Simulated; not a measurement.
# Vibrational modes of MoSi₂

MoSi₂, tetragonal, space group I4/mmm (No. 139). Drawn are three of the zone-centre modes. The arrows give direction and relative size of each atom's displacement. Modes computed with PBEsol by linear response (a plane-wave cutoff of 420 eV and 20 × 20 × 20 k-points), at the computed lattice constants.

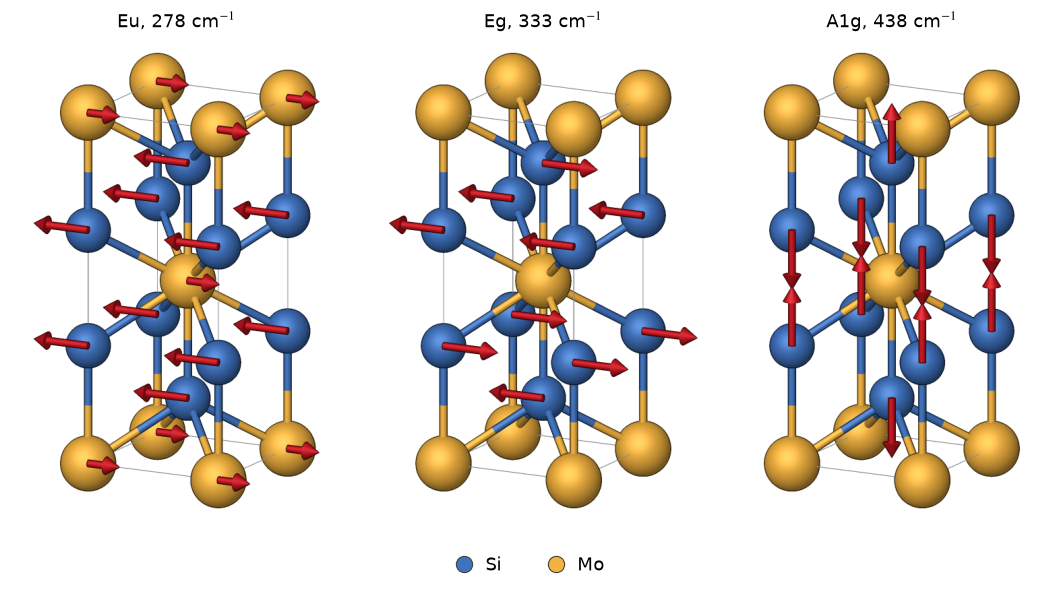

The Eu mode at 278 cm⁻¹ is twofold, so the motion can also point elsewhere; in it Si has 63 % of the kinetic energy. The Eg mode at 333 cm⁻¹ is twofold, so the motion can also point elsewhere; in it the Mo atom stays at rest and the Si atoms move. The A1g mode at 438 cm⁻¹: only Si atoms move.

Run time: 30 s on 4 threads of AMD EPYC 9B45 (Zen 5), shared host (DFPT phonons, PBEsol, Si2Mo, 3 atoms, k-mesh 20×20×20, cutoff 420 eV).
